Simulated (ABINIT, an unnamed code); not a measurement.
# KRb2InF6 (Fm-3m): changed settings of a GW run in ABINIT

A base run on KRb2InF6 (Fm-3m), then changed inputs.

Program: ABINIT 10.8.3. Level of theory: LDA and many-body steps on it, plane waves. Results are calculated unless marked as measured.

### Step 1. The structure

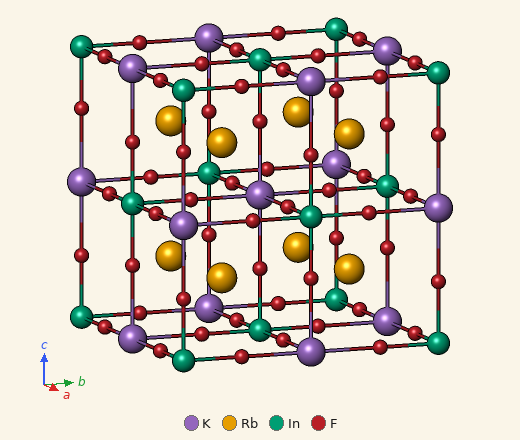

The cell as given, slightly off an axis (potassium purple, rubidium orange, indium teal, fluorine red). This picture shows the conventional cell, with its axes. Some periodic images of atoms are drawn too.

The cell and positions come from the Crystallography Open Database and are kept as given unless a step says otherwise.

### Step 2. Screening, 2×2×2 mesh, 202 bands, screening to 141.5 eV

This step: ABINIT 10.8.3; RPA screening on LDA, plane waves, norm-conserving pseudopotentials.

The RPA dielectric matrix is built and inverted for each q.

File run.abi:

```
acell 3*1.0 Angstrom
rprim 
  -0.000000000000 4.545515000000 4.545515000000
  4.545515000000 -0.000000000000 4.545515000000
  4.545515000000 4.545515000000 -0.000000000000
ntypat 4
znucl 19 37 49 9
natom 10
typat 1 2 2 3 4 4 4 4 4 4
xred 
  0.500000000000 0.500000000000 0.500000000000
  0.250000000000 0.250000000000 0.250000000000
  0.750000000000 0.750000000000 0.750000000000
  0.000000000000 -0.000000000000 -0.000000000000
  0.228000000000 0.228000000000 0.772000000000
  0.772000000000 0.772000000000 0.228000000000
  0.772000000000 0.228000000000 0.228000000000
  0.228000000000 0.772000000000 0.772000000000
  0.228000000000 0.772000000000 0.228000000000
  0.772000000000 0.228000000000 0.772000000000
pp_dirpath "pseudos"
pseudos "K.upf, Rb.upf, In.upf, F.upf"
ecut 36
ngkpt 2 2 2
nshiftk 1
shiftk 0 0 0
kptopt 1
chksymbreak 0
istwfk *1
occopt 1
irdwfk 1
optdriver 3
nband 202
ecuteps 5.2
inclvkb 2
awtr 1
symchi 1
indata_prefix "in"
outdata_prefix "out"
tmpdata_prefix "tmp"
```

The run is started by

```bash
OMP_NUM_THREADS=1 mpirun -n 8 abinit run.abi > log
```

Log:

```text
.Version 10.8.3 of ABINIT. v10.8.2 released Aug 2026.

 Symmetries : space group Fm -3 m (#225); Bravais cF (face-center cubic)
[... echo of the input left out ...]
== DATASET  1 ==================================================================
-   mpi_nproc: 8, omp_nthreads: 1 (-1 if OMP is not activated)

--- !DatasetInfo
iteration_state: {dtset: 1, }
dimensions: {natom: 10, nkpt: 3, mband: 202, nsppol: 1, nspinor: 1, nspden: 1, mpw: 13107, }
cutoff_energies: {ecut:  36.0, pawecutdg:  -1.0, }
electrons: {nelect:   9.00000000E+01, charge:   0.00000000E+00, occopt:   1.00000000E+00, tsmear:   1.00000000E-02, }

 SCREENING: Calculation of the susceptibility and dielectric matrices

 Based on a program developped by R.W. Godby, V. Olevano, G. Onida, and L. Reining.
 Incorporated in ABINIT by V. Olevano, G.-M. Rignanese, and M. Torrent.
.Using double precision arithmetic ; gwpc =  8

[... cell and pseudopotentials left out ...]
--------------------------------------------------------------------------------

 ==== K-mesh for the wavefunctions ====
 Number of points in the irreducible wedge :     3
[... list of points left out ...]
 Together with 48 symmetry operations and time-reversal symmetry
 yields     8 points in the full Brillouin Zone.

 ==== Q-mesh for the screening function ====
 Number of points in the irreducible wedge :     3
[... list of points left out ...]
 Together with 48 symmetry operations and time-reversal symmetry
 yields     8 points in the full Brillouin Zone.

 setmesh: FFT mesh size selected  =    45x   45x   45
          total number of points  =        91125

 vcoul_init : cutoff-mode = AUXILIARY_FUNCTION
 q-points for optical limit:   1
     1)      0.000010    0.000020    0.000030

- screening: taking advantage of time-reversal symmetry
- Maximum band index for partially occupied states nbvw = 45
- Remaining bands to be divided among processors   nbcw = 157
- Number of bands treated by each node ~19

 Number of electrons calculated from density =   90.0000; Expected =   90.0000
 average of density, n =  0.071001
 r_s =    1.4981
 omega_plasma =   25.7033 [eV]

 calculating chi0 at frequencies [eV] :
  1    0.000000E+00    0.000000E+00
  2    0.000000E+00    2.570330E+01

--------------------------------------------------------------------------------
  q-point number  1        q = ( 0.000000, 0.000000, 0.000000) [r.l.u.]
--------------------------------------------------------------------------------
[... chi0 elements left out ...]
 For q-point:  0.000010 0.000020 0.000030
  dielectric constant =   2.0731
  dielectric constant without local fields =   2.2823

  Average fulfillment of the sum rule on Im[epsilon] for q-point    1 :     46.38  [%]
[... wings left out ...]
  q-point number  2        q = ( 0.500000, 0.000000, 0.000000) [r.l.u.]
--------------------------------------------------------------------------------
[... chi0 elements left out ...]
  Average fulfillment of the sum rule on Im[epsilon] for q-point    2 :     50.97  [%]

 [... 1 further q-points ...]
```

Wall time 71 s (8 MPI ranks of Intel Xeon 6975P-C (Granite Rapids), shared host); peak memory 4.7 GiB.

This step gave:

```
ε∞ with local fields, on this mesh, along the program's q direction : 2.073
the same without local fields                                       : 2.282
plasma frequency                                                    : 25.70 eV
plane waves in the screening matrix                                 : 725
```

Local fields lower ε∞ by 9 %. On a Γ-centred mesh this coarse the value itself is usually too large, while a short band sum pulls it down.

### Step 3. Base

The self-energy is evaluated for the states that the input lists, and the levels follow from it, in one-shot runs by the linearised quasiparticle equation.

This step: G0W0 on LDA, plane waves, norm-conserving pseudopotentials.

Changes to run.abi since step 2:

```diff
@@ -31,8 +31,17 @@
 irdwfk 1
-optdriver 3
+optdriver 4
 nband 202
+gwcalctyp 0
+ecutsigx 36
+symsigma 1
+nkptgw 2
+kptgw 
+  0.5000000000 0.0000000000 0.0000000000
+  0.0000000000 0.0000000000 0.0000000000
+bdgw 
+  44 47
+  43 48
 ecuteps 5.2
-inclvkb 2
-awtr 1
-symchi 1
+irdscr 1
+ppmodel 1
 indata_prefix "in"
```

Log:

```text
.Version 10.8.3 of ABINIT. v10.8.2 released Aug 2026.

 Symmetries : space group Fm -3 m (#225); Bravais cF (face-center cubic)
[... echo of the input left out ...]
== DATASET  1 ==================================================================
-   mpi_nproc: 8, omp_nthreads: 1 (-1 if OMP is not activated)

--- !DatasetInfo
iteration_state: {dtset: 1, }
dimensions: {natom: 10, nkpt: 3, mband: 202, nsppol: 1, nspinor: 1, nspden: 1, mpw: 13107, }
cutoff_energies: {ecut:  36.0, pawecutdg:  -1.0, }
electrons: {nelect:   9.00000000E+01, charge:   0.00000000E+00, occopt:   1.00000000E+00, tsmear:   1.00000000E-02, }

 SIGMA: Calculation of the GW corrections

 Based on a program developped by R.W. Godby, V. Olevano, G. Onida, and L. Reining.
 Incorporated in ABINIT by V. Olevano, G.-M. Rignanese, and M. Torrent.
.Using double precision arithmetic ; gwpc =  8

[... cell and pseudopotentials left out ...]
--------------------------------------------------------------------------------

 ==== K-mesh for the wavefunctions ====
 Number of points in the irreducible wedge :     3
[... list of points left out ...]
 Together with 48 symmetry operations and time-reversal symmetry
 yields     8 points in the full Brillouin Zone.

 ==== Q-mesh for screening function ====
 Number of points in the irreducible wedge :     3
[... list of points left out ...]
 Together with 48 symmetry operations and time-reversal symmetry
 yields     8 points in the full Brillouin Zone.

 vcoul_init : cutoff-mode = AUXILIARY_FUNCTION
 q-points for optical limit:   1
     1)      0.000010    0.000020    0.000030
 setmesh: FFT mesh size selected  =    72x   72x   72
          total number of points  =       373248

 Number of electrons calculated from density =   90.0000; Expected =   90.0000
 average of density, n =  0.071001
 r_s =    1.4981
 omega_plasma =   25.7033 [eV]

 === KS Band Gaps ===
  >>>> For spin  1
   Minimum direct gap =   5.3583 [eV], located at k-point      :   0.0000  0.0000  0.0000
   Fundamental gap    =   5.2661 [eV], Top of valence bands at :   0.5000  0.0000  0.0000
                                       Bottom of conduction at :   0.0000  0.0000  0.0000
 SIGMA fundamental parameters:
 PLASMON POLE MODEL  1
 number of plane-waves for SigmaX                13107
 number of plane-waves for SigmaC and W            725
 number of plane-waves for wavefunctions         13107
 number of bands                                   202
 number of independent spin polarizations            1
 number of spinorial components                      1
 number of k-points in IBZ                           3
 number of q-points in IBZ                           3
 number of symmetry operations                      48
 number of k-points in BZ                            8
 number of q-points in BZ                            8
 number of frequencies for dSigma/dE                 9
 frequency step for dSigma/dE [eV]                0.25
 number of omega for Sigma on real axis              0
 max omega for Sigma on real axis  [eV]           0.00
 zcut for avoiding poles [eV]                     0.10

 EPSILON^-1 parameters (SCR file):
 dimension of the eps^-1 matrix on file            725
 dimension of the eps^-1 matrix used               725
 number of plane-waves for wavefunctions         13107
 number of bands                                   202
 number of q-points in IBZ                           3
 number of frequencies                               2
 number of real frequencies                          1
 number of imag frequencies                          1

 matrix elements of self-energy operator (all in [eV])

 Perturbative Calculation

--- !SelfEnergy_ee
iteration_state: {dtset: 1, }
kpoint     : [   0.500,    0.000,    0.000, ]
spin       : 1
KS_gap     :    6.662
QP_gap     :   10.776
Delta_QP_KS:    4.114
data: !SigmaeeData |
     Band     E0 <VxcDFT>   SigX SigC(E0)      Z dSigC/dE  Sig(E)    E-E0       E
       44  -1.439 -23.263 -30.029   4.898   0.811  -0.233 -24.778  -1.515  -2.955
       45  -1.439 -23.263 -30.029   4.898   0.811  -0.233 -24.778  -1.515  -2.955
       46   5.222 -15.623 -10.574  -2.058   0.869  -0.151 -13.024   2.599   7.821
       47   6.491 -10.257  -5.455  -2.461   0.889  -0.125  -8.176   2.081   8.572

--- !SelfEnergy_ee
iteration_state: {dtset: 1, }
kpoint     : [   0.000,    0.000,    0.000, ]
spin       : 1
KS_gap     :    5.358
QP_gap     :    9.229
Delta_QP_KS:    3.870
data: !SigmaeeData |
     Band     E0 <VxcDFT>   SigX SigC(E0)      Z dSigC/dE  Sig(E)    E-E0       E
       43  -1.531 -22.100 -29.597   5.353   0.802  -0.248 -23.818  -1.718  -3.250
       44  -1.531 -22.100 -29.597   5.353   0.802  -0.248 -23.818  -1.718  -3.250
       45  -1.531 -22.100 -29.597   5.353   0.802  -0.248 -23.818  -1.718  -3.250
       46   3.827 -11.717  -6.952  -2.336   0.886  -0.129  -9.564   2.152   5.979
       47   7.409  -8.254  -3.378  -2.505   0.901  -0.110  -6.117   2.137   9.546
       48   7.409  -8.254  -3.378  -2.505   0.901  -0.110  -6.117   2.137   9.546

== END DATASET(S) ==============================================================
================================================================================

 -outvars: echo values of variables after computation  --------
           etotal      0.0000000000E+00
            nband         202
             nkpt           3
          spgroup         225
 [... the other variables as echoed above ...]

 Calculation completed.
```

It took 32 s on 8 MPI ranks; peak memory 3.6 GiB.

This step gave:

* G0W0 gap on the points computed: 8.934 eV
* starting gap on the mesh: 5.266 eV
* k of the valence top: 0.5, 0, 0
* k of the conduction bottom: 0, 0, 0
* Z at the valence top: 0.811
* Z at the conduction bottom: 0.886
* least direct G0W0 gap on the computed points: 9.229 eV

The gap on the mesh goes from 5.27 eV to 8.93 eV, a correction of +3.67 eV.

### Step 4. Scissors in G

Changes to run.abi since step 3:

```diff
@@ -46,2 +46,3 @@
 ppmodel 1
+mbpt_sciss 0.5 eV
 indata_prefix "in"
```

Log:

```text
.Version 10.8.3 of ABINIT. v10.8.2 released Aug 2026.

 Symmetries : space group Fm -3 m (#225); Bravais cF (face-center cubic)
[... echo of the input left out ...]
== DATASET  1 ==================================================================
-   mpi_nproc: 8, omp_nthreads: 1 (-1 if OMP is not activated)

--- !DatasetInfo
iteration_state: {dtset: 1, }
dimensions: {natom: 10, nkpt: 3, mband: 202, nsppol: 1, nspinor: 1, nspden: 1, mpw: 13107, }
cutoff_energies: {ecut:  36.0, pawecutdg:  -1.0, }
electrons: {nelect:   9.00000000E+01, charge:   0.00000000E+00, occopt:   1.00000000E+00, tsmear:   1.00000000E-02, }

 SIGMA: Calculation of the GW corrections

 Based on a program developped by R.W. Godby, V. Olevano, G. Onida, and L. Reining.
 Incorporated in ABINIT by V. Olevano, G.-M. Rignanese, and M. Torrent.
.Using double precision arithmetic ; gwpc =  8

[... cell and pseudopotentials left out ...]
--------------------------------------------------------------------------------

 ==== K-mesh for the wavefunctions ====
 Number of points in the irreducible wedge :     3
[... list of points left out ...]
 Together with 48 symmetry operations and time-reversal symmetry
 yields     8 points in the full Brillouin Zone.

 ==== Q-mesh for screening function ====
 Number of points in the irreducible wedge :     3
[... list of points left out ...]
 Together with 48 symmetry operations and time-reversal symmetry
 yields     8 points in the full Brillouin Zone.

 vcoul_init : cutoff-mode = AUXILIARY_FUNCTION
 q-points for optical limit:   1
     1)      0.000010    0.000020    0.000030
 setmesh: FFT mesh size selected  =    72x   72x   72
          total number of points  =       373248

 Number of electrons calculated from density =   90.0000; Expected =   90.0000
[...]
max omega for Sigma on real axis  [eV]           0.00
 zcut for avoiding poles [eV]                     0.10
 scissor energy [eV]                              0.50

 EPSILON^-1 parameters (SCR file):
 dimension of the eps^-1 matrix on file            725
 dimension of the eps^-1 matrix used               725
 number of plane-waves for wavefunctions         13107
 number of bands                                   202
 number of q-points in IBZ                           3
 number of frequencies                               2
 number of real frequencies                          1
 number of imag frequencies                          1

 matrix elements of self-energy operator (all in [eV])

 Perturbative Calculation

--- !SelfEnergy_ee
iteration_state: {dtset: 1, }
kpoint     : [   0.500,    0.000,    0.000, ]
spin       : 1
KS_gap     :    6.662
QP_gap     :   10.818
Delta_QP_KS:    4.157
data: !SigmaeeData |
     Band     E0 <VxcDFT>   SigX SigC(E0)      Z dSigC/dE  Sig(E)    E-E0       E
       44  -1.439 -23.263 -30.029   4.910   0.811  -0.233 -24.769  -1.507  -2.946
       45  -1.439 -23.263 -30.029   4.910   0.811  -0.233 -24.769  -1.507  -2.946
       46   5.222 -15.623 -10.574  -2.077   0.870  -0.150 -12.972   2.650   7.873
[...]
--- !SelfEnergy_ee
iteration_state: {dtset: 1, }
kpoint     : [   0.000,    0.000,    0.000, ]
spin       : 1
KS_gap     :    5.358
QP_gap     :    9.270
Delta_QP_KS:    3.911
data: !SigmaeeData |
     Band     E0 <VxcDFT>   SigX SigC(E0)      Z dSigC/dE  Sig(E)    E-E0       E
[...]
47   7.409  -8.254  -3.378  -2.509   0.901  -0.109  -6.072   2.183   9.592
       48   7.409  -8.254  -3.378  -2.509   0.901  -0.109  -6.072   2.183   9.592

== END DATASET(S) ==============================================================
================================================================================

 -outvars: echo values of variables after computation  --------
           etotal      0.0000000000E+00
            nband         202
             nkpt           3
          spgroup         225
 [... the other variables as echoed above ...]

 Calculation completed.
```

It took 44 s on 8 MPI ranks; peak memory 3.4 GiB; 5.8 min of CPU time.

This step gave:

| Property | Result |
| --- | --- |
| G0W0 gap on the points computed | 8.973 eV |
| starting gap on the mesh | 5.266 eV |
| k of the valence top | 0.5, 0, 0 |
| k of the conduction bottom | 0, 0, 0 |
| Z at the valence top | 0.811 |
| Z at the conduction bottom | 0.887 |
| least direct G0W0 gap on the computed points | 9.27 eV |

### Step 5. The runs together

Times are wall times on 8 MPI ranks of Intel Xeon 6975P-C (Granite Rapids), shared host, good to a factor of about two. A run's time includes the screening step that it read.

```
          run   mesh  bands  screening cutoff (eV)  DFT gap (eV)  gap on the mesh (eV)  direct (eV)  ε∞ used     time
         base  2×2×2    202                  141.5         5.266                 8.934        9.229     2.07  1.7 min
scissors in G  2×2×2    202                  141.5         5.266                 8.973        9.270     2.07  1.9 min
```

### Step 6. What came out

```
base          : 8.934 eV
scissors in G : 8.973 eV
known limits  : not at the basis limit; no spin-orbit coupling; coarse k mesh
```

**Reading.** Scissors in G: +0.039 eV against base (keys changed: mbpt_sciss). Bands and cutoff are finite, so the gap is not at the basis limit. The miss can reach some tenths of an eV and take either sign; the mesh is an error of its own. In the G0W0 runs levels were corrected at 2 k points alone, so a gap called «on the mesh» is the least over those, and an edge elsewhere would be missed. The 2×2×2 mesh is coarse for this cell, which bears on the long-range parts of exchange and screening. The many-body steps are scalar-relativistic: spin-orbit coupling is not in them.

[Paths, hosts, dates, memory and timing lines, banners, echoed tables and standing remarks are left out of the program output.]

[Logs are printed without paths, hosts, clocks, repeated set-up lines and the standing remarks that a program may print on its own settings, such as how far it seeks lower states.]

[Runs of the session that timed out or met a known fault of the program may be left out.]

[Hosts, paths, dates, database ids (printed as entryN), source tags and the programs' standing remarks are cut or masked in the printed files.]

[G0W0 gaps are taken among the corrected bands and points alone; a level outside them can change the order at an edge.]

[Where the unnamed code stands beside ABINIT at settings called matched, ABINIT's density can come from a denser mesh and the files from another edition; pairs whose starting gaps differed by over 0.03 eV were left out, so agreement reads better than it is.]
